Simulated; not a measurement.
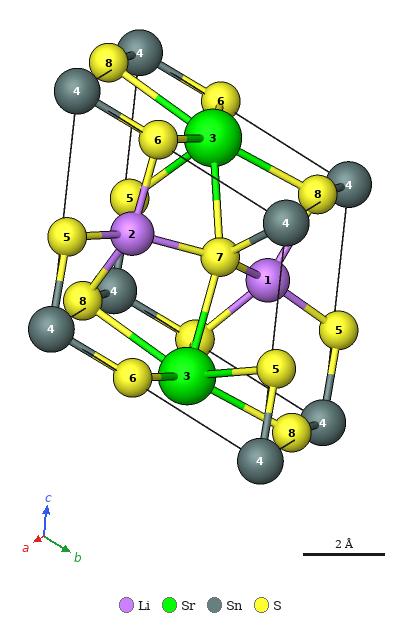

**Figure 1.** The structure as given in the input (ball-and-stick view of the cell of the calculation, seen slightly off an axis; atoms are numbered from 1 in the order of the input).

SrLi2SnS4: field-gradient calculation

The run: field-gradient calculation of SrLi2SnS4 (I-42m, 8 atoms in the cell). Method and program: DFT, PBE, plane-wave PAW, default files, scalar-relativistic, no spin polarisation.

The structure derives from an entry of the Crystallography Open Database. Figures and captions count atoms from 1; the log counts them from 0 in places.

Input file:
```yaml
crystal:
  lattice:
    - [-3.3295, 3.3295, 3.959]
    - [3.3295, -3.3295, 3.959]
    - [3.3295, 3.3295, -3.959]
  atoms:
    - { symbol: Li, position: [0.25, 0.75, 0.5] }
    - { symbol: Li, position: [0.75, 0.25, 0.5] }
    - { symbol: Sr, position: [0.5, 0.5, 0.0] }
    - { symbol: Sn, position: [0.0, 0.0, 0.0] }
    - { symbol: S, position: [0.03526, 0.03526, 0.4132] }
    - { symbol: S, position: [0.96474, 0.37794, 0.0] }
    - { symbol: S, position: [0.62206, 0.62206, 0.5868] }
    - { symbol: S, position: [0.37794, 0.96474, 0.0] }
kpoints:
  mp_grid: { grid: [6, 6, 6] }
scf:
  occupations: { method: fermi_dirac, width: 0.02 }
hamiltonian:
  xc: pbe
  pseudopotentials: { kind: paw }
output:
  forces: true
  stress: true
  populations: true
  efg:
    quadrupole_moments_barn: { Li: -0.0401, Sr: 0.305, Sn: -0.132, S: -0.0694 }
    contact_densities: true
  write_density: true
  write_potential: true
  elf: true
  volumetric_format: npy
```

Launched with:
```bash
dft run input.yaml --threads 1 --pin off --max-ram 3072MiB --backend cpu --events-out ev --progress --plain --runs-dir out
```

The program's output:
```
Sr, Sn: output.efg is read without spin–orbit coupling, which moves field gradients at and beside such atoms by some per cent and up to a factor of two; PAW files take it under magnetization.noncollinear and magnetization.spin_orbit
Engine: dft, aarch64-unknown-linux-gnu
Pseudopotentials: kind: paw
Pseudopotential: Li, paw, valence charge 3, recommended cutoff 420 eV (normal), Li.paw
Pseudopotential: Sr, paw, valence charge 10, recommended cutoff 420 eV (normal), Sr.paw
Pseudopotential: Sn, paw, valence charge 14, recommended cutoff 420 eV (normal), Sn.paw
Pseudopotential: S, paw, valence charge 6, recommended cutoff 420 eV (normal), S.paw
Functional definition: PBE
  parameter kappa = 0.804
  parameter beta = 0.06672455060314922
  exchange = pbe_x(kappa = kappa, mu = beta*pi^2/3)
  correlation = pbe_c(beta = beta)
Crystal: 8 atoms, lattice volume = 175.551 Å³
Basis set: ecut = 420 eV, 3445 PW (Γ), exchange–correlation on 90×90×90 points (8 copies of the dense FFT grid, shifted against one another)
Bands: 35, of which v1, the nominal top of the filled ones, is band 27 counted from 1 (26 counted from 0)
Symmetry: 8 space group operations
Space group: I-42m (ITA 121), of the structure as read, at distance tolerance 5.6e-5 Å
k-points: 30 of 216 (time reversal used)
Non-local potential: Li, projectors of the file, l = 0: 3, l = 1: 2, l = 2: 1
Non-local potential: Sr, projectors of the file, l = 0: 3, l = 1: 2, l = 2: 2
Non-local potential: Sn, projectors of the file, l = 0: 2, l = 1: 2, l = 2: 2, l = 3: 2
Non-local potential: S, projectors of the file, l = 0: 2, l = 1: 2, l = 2: 2
PAW form: soft (Blöchl's): semilocal exchange-correlation on the pseudo side does not see the compensation charge
PAW one-centre angular grid: Li, 110 points (default); XC on 64 Gauss nodes
PAW one-centre angular grid: Sr, 110 points (default); XC on 64 Gauss nodes
PAW one-centre angular grid: Sn, 590 points (default); XC on 64 Gauss nodes
PAW one-centre angular grid: S, 110 points (default); XC on 64 Gauss nodes
Initial density: superposition of atomic densities (neutral atoms: chi_scale 0, normalization atom), corrected by the library's trained network
Initial wavefunctions: pseudopotential atomic-orbital guess
Functional: x = pbe(κ = 0.804, μ = 0.2195149727645171), c = pbe(β = 0.06672455060314922)
SCF iter   1: F=—  HF=-13595.929443 eV  |F-HF|=—  |Δ(HF+E_count)|=         —  Δρ=8.85e-4  dr2=1.34e-3  ethr=1.77e-3  ⟨swp⟩=8.7  Hψ=5795  notcnv=0  defer=5
preconditioner: auto → Resta (q_TF=auto, 2.242 Å⁻¹)  ε∞=3.4  [insulator: Δε(μ)=2.669 eV  Ē_g=11.201 eV  σ=0.020 eV  W_gap=1.00  n_scr=26 (ndim 8)  ℏωp=17.3 eV  f_vac=0.016  D(μ)=0.00/eV (n_scr^D=0)  ε∞_Penn≈3.4]
SCF iter   2: F=—  HF=-13595.930582 eV  |F-HF|=—  |Δ(HF+E_count)|=   1.14e-3  Δρ=4.68e-4  dr2=3.03e-4  ethr=2.48e-6  ⟨swp⟩=3.0  Hψ=2647  notcnv=0  defer=81
SCF iter   3: F=—  HF=-13595.930760 eV  |F-HF|=—  |Δ(HF+E_count)|=   1.78e-4  Δρ=2.89e-4  dr2=1.03e-4  ethr=5.60e-7  ⟨swp⟩=2.2  Hψ=1528  notcnv=0  defer=81
SCF iter   4: F=—  HF=-13595.931021 eV  |F-HF|=—  |Δ(HF+E_count)|=   2.61e-4  Δρ=6.45e-5  dr2=8.07e-6  ethr=1.90e-7  ⟨swp⟩=2.0  Hψ=1761  notcnv=0  defer=81
SCF iter   5: F=—  HF=-13595.931085 eV  |F-HF|=—  |Δ(HF+E_count)|=   6.42e-5  Δρ=2.46e-5  dr2=1.55e-6  ethr=1.49e-8  ⟨swp⟩=2.0  Hψ=1617  notcnv=0  defer=81
SCF iter   6: F=—  HF=-13595.931085 eV  |F-HF|=—  |Δ(HF+E_count)|=   1.38e-7  Δρ=1.02e-5  dr2=2.40e-7  ethr=2.87e-9  ⟨swp⟩=2.1  Hψ=1599  notcnv=0  defer=81
SCF iter   7: F=-13595.931085 eV  HF=-13595.931085 eV  |F-HF|=1.33e-8  |Δ(HF+E_count)|=   4.98e-8  Δρ=2.43e-6  dr2=1.81e-8  ethr=1.85e-10  ⟨swp⟩=16.3  Hψ=9144  notcnv=0
SCF 1 converged in 7 iterations: F = -13595.931085 eV  dr2 = 1.81e-8
  greatest PAW one-centre occupation: 1.000 electrons in one spin orbital (limit 2), on the Li atom at site 0 (counted from 0), in its partial waves of l = 0
SCF converged after 7 iterations
Free energy (F): -13595.931085 eV
Harris-Foulkes:  -13595.931085 eV  (|F-HF|=1.33e-8)
Internal energy: -13595.931085 eV  (E = F + TS)
E sigma→0 (E₀):  -13595.931085 eV
Fermi energy:    6.384282 eV
--- Per-component energies (eV) ---
  E_band       = -421.800339
  E_kinetic    = 907.309254
  E_local      = -2750.249034  (includes V_loc(G=0)·N_el)
  E_nonlocal   = 218.750012
  E_hartree    = 1145.237413
  E_xc         = -967.605772
  E_vxc        = -638.252702  (∫ρ·V_xc dr)
  E_paw        = -9279.958054  (= ΣΔE_a)
  E_vpaw       = -449.829397  (= ΣTr[D̂ρ^β])
  E_aug_tail   = 0.000042  (compensation charges beyond the density's cutoff)
  E_ewald      = -2869.414945
  E_smearing   = -0.000000  (= −TS)
  E_closure    = 0.000000  (closes the sum)
  Σ components = -13595.931085   (vs F -13595.931085, Δ=0.00e0)
--- Forces (eV/Å), atoms counted from 1 ---
  atom   1  Li     0.00000000     0.00000000     0.00000000
  atom   2  Li     0.00000000     0.00000000     0.00000000
  atom   3  Sr    -0.00000000     0.00000000    -0.00000000
  atom   4  Sn     0.00000000     0.00000000     0.00000000
  atom   5  S      0.28027044     0.28027044    -0.28943381
  atom   6  S      0.28027044    -0.28027044     0.28943381
  atom   7  S     -0.28027044    -0.28027044    -0.28943381
  atom   8  S     -0.28027044     0.28027044     0.28943381
  max |Σ_I F_I| component: 5.55e-17 eV/Å
--- Stress (GPa, compression-positive) ---
        2.257874      -0.000000       0.000000
       -0.000000       2.257874      -0.000000
        0.000000      -0.000000       2.521248
  P = ⅓ Tr σ = 2.3457 GPa (23.457 kbar)
--- PAW observables at the nuclei: V_zz in 10²¹ V/m², potentials from the cell's mean, atoms counted from 1 ---
  atom   1  Li V_zz =    +0.221537   η = 0.0000   by run symmetry: allowed   C_q = -0.2148 MHz
            electrostatic potential = -168.426193 V   contact ρ = 94.444201 e/Å³
  atom   2  Li V_zz =    +0.221537   η = 0.0000   by run symmetry: allowed   C_q = -0.2148 MHz
            electrostatic potential = -168.426193 V   contact ρ = 94.444201 e/Å³
  atom   3  Sr V_zz =    -0.067083   η = 0.0000   by run symmetry: allowed   C_q = -0.4947 MHz
            electrostatic potential = -5506.171992 V   contact ρ = 401063.900661 e/Å³
  atom   4  Sn V_zz =    +0.712111   η = 0.0000   by run symmetry: allowed   C_q = -2.2729 MHz
            electrostatic potential = -8167.793203 V   contact ρ = 1236319.862918 e/Å³
  atom   5  S  V_zz =   +12.737304   η = 0.1138   by run symmetry: allowed   C_q = -21.3743 MHz
            electrostatic potential = -1632.626395 V   contact ρ = 19766.712580 e/Å³
  atom   6  S  V_zz =   +12.737304   η = 0.1138   by run symmetry: allowed   C_q = -21.3743 MHz
            electrostatic potential = -1632.626395 V   contact ρ = 19766.712580 e/Å³
  atom   7  S  V_zz =   +12.737304   η = 0.1138   by run symmetry: allowed   C_q = -21.3743 MHz
            electrostatic potential = -1632.626395 V   contact ρ = 19766.712580 e/Å³
  atom   8  S  V_zz =   +12.737304   η = 0.1138   by run symmetry: allowed   C_q = -21.3743 MHz
            electrostatic potential = -1632.626395 V   contact ρ = 19766.712580 e/Å³
--- Band table (eV; the first three rows and the last of 30) ---
  k-point 0: bands = ["-39.5017", "-39.5014", "-29.0048", "-15.8896", "-15.8896", "-15.8774", "-15.7858", "-15.7648", "-11.0429", "-11.0342", "-11.0342", "-7.5995", "-6.0502", "-6.0502", "-5.8037", "-0.7056", "1.3348", "1.3387", "1.3387", "2.9598", "3.3402", "3.3402", "4.0636", "4.0762", "4.5914", "4.6735", "4.6735", "7.7472", "8.9843", "9.7273", "10.1199", "10.4527", "11.1196", "11.1196", "11.1363"]
  k-point 1: bands = ["-39.5017", "-39.5014", "-29.0047", "-15.8896", "-15.8892", "-15.8773", "-15.7859", "-15.7648", "-11.0492", "-11.0393", "-11.0342", "-7.5174", "-6.1015", "-6.0498", "-5.8600", "-0.8110", "1.3094", "1.4420", "1.7361", "3.0835", "3.2850", "3.2898", "3.9972", "4.2522", "4.3495", "4.5216", "4.5455", "7.9932", "8.9410", "9.3547", "10.0382", "10.3901", "10.9796", "11.0739", "11.2912"]
  k-point 2: bands = ["-39.5016", "-39.5014", "-29.0047", "-15.8896", "-15.8884", "-15.8772", "-15.7859", "-15.7648", "-11.0595", "-11.0511", "-11.0343", "-7.3402", "-6.1822", "-6.0491", "-6.0047", "-0.9374", "1.2549", "1.6952", "2.5406", "3.2174", "3.2455", "3.4952", "3.5048", "4.0453", "4.1591", "4.3100", "4.5461", "8.0940", "9.0921", "9.4290", "9.7117", "10.1300", "10.5347", "10.6989", "11.3643"]
  k-point 29: bands = ["-39.5016", "-39.5015", "-29.0045", "-15.8881", "-15.8881", "-15.8766", "-15.7860", "-15.7650", "-11.0789", "-11.0587", "-11.0587", "-6.8905", "-6.3469", "-6.1724", "-6.1724", "-1.1492", "2.0817", "2.1915", "2.8262", "2.8262", "3.0048", "3.0547", "3.0547", "3.3064", "4.5728", "4.5728", "5.0506", "7.7231", "9.2158", "9.2158", "9.5539", "10.4465", "10.8695", "11.3274", "11.3274"]
--- Löwdin populations: 8 sites ---
  site symbol       q [e]
     0     Li      2.3704
     1     Li      2.3704
     2     Sr      8.3525
     3     Sn     13.1719
     4      S      6.8108
     5      S      6.8108
     6      S      6.8108
     7      S      6.8108
  spilling = 0.009099 (of n_electrons = 54.000000)
```

File populations.tsv:
```
# site	symbol	l	j	q
# orbitals = lowdin
# n_electrons = 54.000000
# spilling = 0.009099
0	Li	0_1S	-	1.984599
0	Li	0_2S	-	0.385841
1	Li	0_1S	-	1.984599
1	Li	0_2S	-	0.385841
2	Sr	0_4S	-	1.974721
2	Sr	0_5S	-	0.388157
2	Sr	1_4P	-	5.989643
3	Sn	0_5S	-	1.175198
3	Sn	1_5P	-	2.005633
3	Sn	2_4D	-	9.991077
4	S	0_3S	-	1.766881
4	S	1_3P	-	5.043949
5	S	0_3S	-	1.766881
5	S	1_3P	-	5.043949
6	S	0_3S	-	1.766881
6	S	1_3P	-	5.043949
7	S	0_3S	-	1.766881
7	S	1_3P	-	5.043949
```

File rho_z.tsv:
```
# z_ang	rho[e/angstrom^3]
# format = dft-planar-average/11
# lattice	-3.329500000	3.329500000	3.959000000
# lattice	3.329500000	-3.329500000	3.959000000
# lattice	3.329500000	3.329500000	-3.959000000
# sites	8
# site	3	3.329500000	-0.000000000	1.979500000
# site	3	-0.000000000	3.329500000	1.979500000
# site	38	0.000000000	0.000000000	3.959000000
# site	50	0.000000000	0.000000000	0.000000000
# site	16	1.375749400	1.375749400	-1.356670120
# site	16	-1.953750600	1.953750600	5.315670120
# site	16	1.953750600	1.953750600	2.602329880
# site	16	1.953750600	-1.953750600	5.315670120
0.000000	7.211899e-1
0.136707	7.054479e-1
0.273414	6.605135e-1
0.410121	5.927468e-1
0.546828	5.111460e-1
0.683535	4.255565e-1
0.820242	3.449712e-1
0.956949	2.759992e-1
1.093656	2.220551e-1
1.230363	1.836082e-1
1.367070	1.590339e-1
1.503777	1.456947e-1
1.640484	1.407204e-1
1.777191	1.412537e-1
1.913898	1.448732e-1
2.050605	1.500100e-1
2.187312	1.563567e-1
2.324019	1.668546e-1
2.460726	1.889726e-1
2.597433	2.297883e-1
2.734140	2.870144e-1
2.870847	3.453010e-1
3.007554	3.825495e-1
3.144261	3.825495e-1
3.280968	3.453010e-1
3.417675	2.870144e-1
3.554382	2.297883e-1
3.691089	1.889726e-1
3.827796	1.668546e-1
3.964503	1.563567e-1
4.101210	1.500100e-1
4.237917	1.448732e-1
4.374624	1.412537e-1
4.511331	1.407204e-1
4.648038	1.456947e-1
4.784745	1.590339e-1
4.921452	1.836082e-1
5.058159	2.220551e-1
5.194866	2.759992e-1
5.331573	3.449712e-1
5.468280	4.255565e-1
5.604987	5.111460e-1
5.741694	5.927468e-1
5.878401	6.605135e-1
6.015107	7.054479e-1
```

File v_z.tsv:
```
# z_ang	v_es[eV]	v_tot[eV]
# format = dft-planar-average/11
# xc	pbe
# density_cutoff_ev	1680
# datasets	Li=:simpson_from_first_knot:soft	Sr=:simpson_from_first_knot:soft	Sn=:simpson_from_first_knot:soft	S=:simpson_from_first_knot:soft
# lattice	-3.329500000	3.329500000	3.959000000
# lattice	3.329500000	-3.329500000	3.959000000
# lattice	3.329500000	3.329500000	-3.959000000
# sites	8
# site	3	3.329500000	-0.000000000	1.979500000
# site	3	-0.000000000	3.329500000	1.979500000
# site	38	0.000000000	0.000000000	3.959000000
# site	50	0.000000000	0.000000000	0.000000000
# site	16	1.375749400	1.375749400	-1.356670120
# site	16	-1.953750600	1.953750600	5.315670120
# site	16	1.953750600	1.953750600	2.602329880
# site	16	1.953750600	-1.953750600	5.315670120
0.000000	-4.241044e0	-1.660049e1
0.136707	-4.069952e0	-1.632420e1
0.273414	-3.550295e0	-1.550670e1
0.410121	-2.666199e0	-1.417536e1
0.546828	-1.411936e0	-1.238769e1
0.683535	1.561706e-1	-1.026389e1
0.820242	1.882175e0	-7.984926e0
0.956949	3.541756e0	-5.781783e0
1.093656	4.939358e0	-3.877043e0
1.230363	5.979426e0	-2.393860e0
1.367070	6.661140e0	-1.348104e0
1.503777	7.000386e0	-7.300045e-1
1.640484	7.031727e0	-4.956044e-1
1.777191	6.839289e0	-5.606382e-1
1.913898	6.533352e0	-8.257799e-1
2.050605	6.193094e0	-1.198205e0
2.187312	5.788941e0	-1.698427e0
2.324019	5.289072e0	-2.369758e0
2.460726	4.708101e0	-3.169461e0
2.597433	4.063189e0	-4.026750e0
2.734140	3.399519e0	-4.870656e0
2.870847	2.823990e0	-5.571182e0
3.007554	2.482573e0	-5.966722e0
3.144261	2.482573e0	-5.966722e0
3.280968	2.823990e0	-5.571182e0
3.417675	3.399519e0	-4.870656e0
3.554382	4.063189e0	-4.026750e0
3.691089	4.708101e0	-3.169461e0
3.827796	5.289072e0	-2.369758e0
3.964503	5.788941e0	-1.698427e0
4.101210	6.193094e0	-1.198205e0
4.237917	6.533352e0	-8.257799e-1
4.374624	6.839289e0	-5.606382e-1
4.511331	7.031727e0	-4.956044e-1
4.648038	7.000386e0	-7.300045e-1
4.784745	6.661140e0	-1.348104e0
4.921452	5.979426e0	-2.393860e0
5.058159	4.939358e0	-3.877043e0
5.194866	3.541756e0	-5.781783e0
5.331573	1.882175e0	-7.984926e0
5.468280	1.561706e-1	-1.026389e1
5.604987	-1.411936e0	-1.238769e1
5.741694	-2.666199e0	-1.417536e1
5.878401	-3.550295e0	-1.550670e1
6.015107	-4.069952e0	-1.632420e1
```

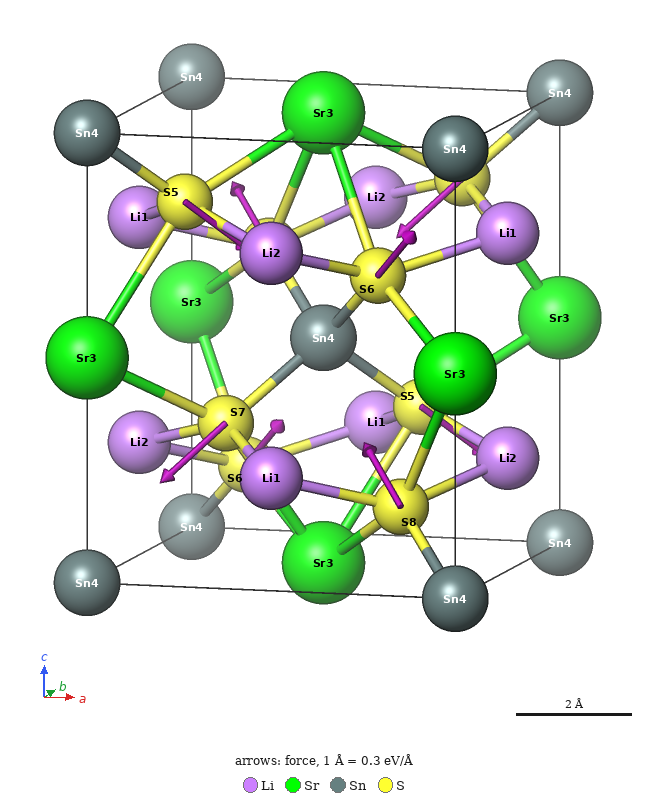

**Figure 2.** Forces on the atoms as pink arrows (ball-and-stick view of the cell 2 times as large as that of the calculation, set on its symmetry axes, seen slightly off an axis; atoms are numbered from 1 in the order of the input). The largest act on all 4 S atoms (0.49 eV/Å). The geometry is not a stationary point of this energy.

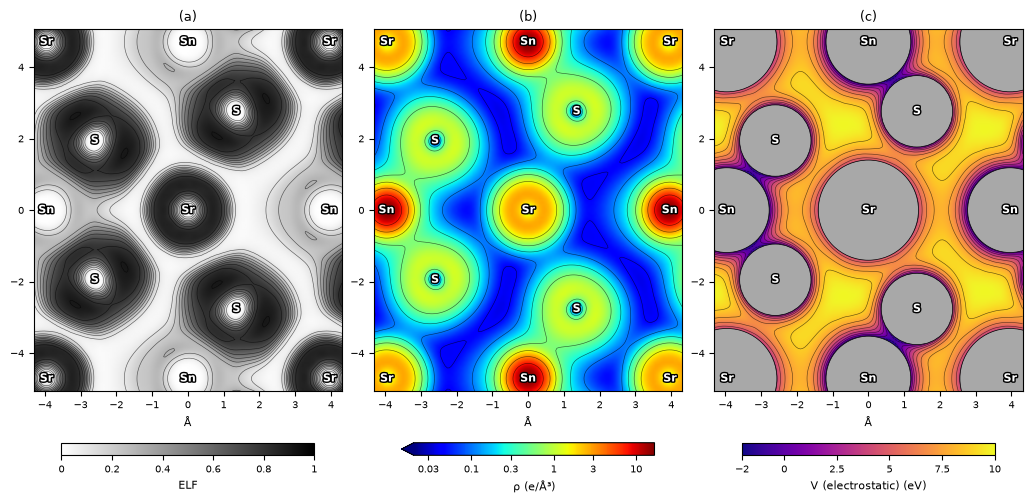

**Figure 3.** (a) electron localisation function; (b) valence pseudo-density; (c) electrostatic potential (local pseudopotential plus Hartree) felt by an electron on the (110) plane of the conventional cell. Grey discs, where drawn, cover atomic cores. The section cuts through Sr, Sn and S sites. Sn–S (2.37 Å): the density is about 0.61 e/Å³ at the midpoint; the ELF is about 0.55 at the midpoint. Sr–S (3.25 Å): ρ at the midpoint is about 0.11 e/Å³; the ELF peaks at about 0.90 in the valence shell of S, 0.9 Å from its nucleus, and drops to about 0.05 between the two atoms, as expected for ionic bonding with no shared pair. Away from the nuclei the density in this plane falls to 0.04 e/Å³ at its lowest. The strong features right at Sr lie inside the PAW spheres (semicore, d or f shells) and say nothing about bonding. Outside the cores the potential energy rises away from the atoms and is highest about 2.0 Å from the nearest atoms; outside the discs it spans about 12 eV, and its zero is arbitrary. The fields are those of the smooth PAW valence density.

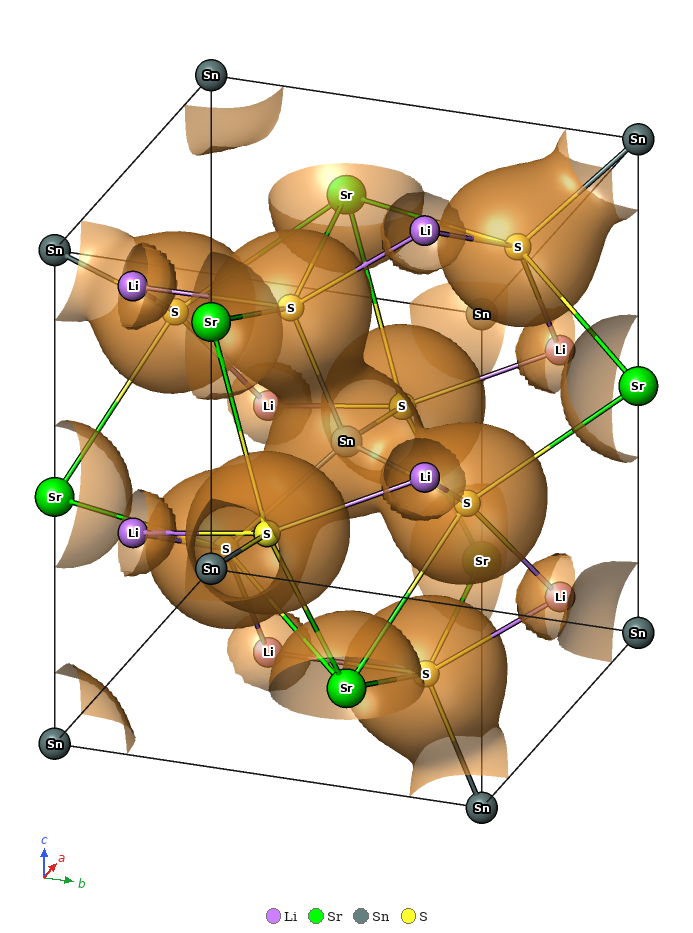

**Figure 4.** Isosurface of the valence electron density at 0.3 e/Å³ (orange), seen at an oblique angle. Sticks mark near contacts. The outline is the cell set on symmetry axes. At this value the density breaks into separate islands; it holds about 75 % of the electrons treated as valence (semicore included). It is pinched off along the Li–S (2.47 Å), Sr–S (3.08 Å) and Sr–S (3.25 Å) contacts. On the grid the lowest density along these lines, outside the cores, is 0.61 e/Å³ (Sn–S, 2.37 Å), 0.15 e/Å³ (Li–S, 2.47 Å), 0.14 e/Å³ (Sr–S, 3.08 Å) and 0.1 e/Å³ (Sr–S, 3.25 Å).

Key numbers:

| quantity | value |
| --- | --- |
| outcome | converged |
| space group (tolerance 0.01 Å) | I-42m (121) |
| electrons treated | 54 |
| free energy | −13595.9311 eV |
| Fermi energy | 6.384 eV |
| gap on the k-point mesh | 2.67 eV |
| pressure | 2.35 GPa |
| field gradient V_zz (10²¹ V/m²) | Li 0.22, Li 0.22, Sr −0.0671, Sn 0.71, S 12.74, S 12.74, S 12.74, S 12.74 |
| largest force (length of the vector) | 0.491 eV/Å |
| hardware | 1 thread of Arm Neoverse V1, 112 GiB of memory available, shared host |
| wall time | 31 s |
| peak memory | 0.51 GiB |

Remarks:

Warnings of the run: the field gradients leave out spin–orbit coupling.
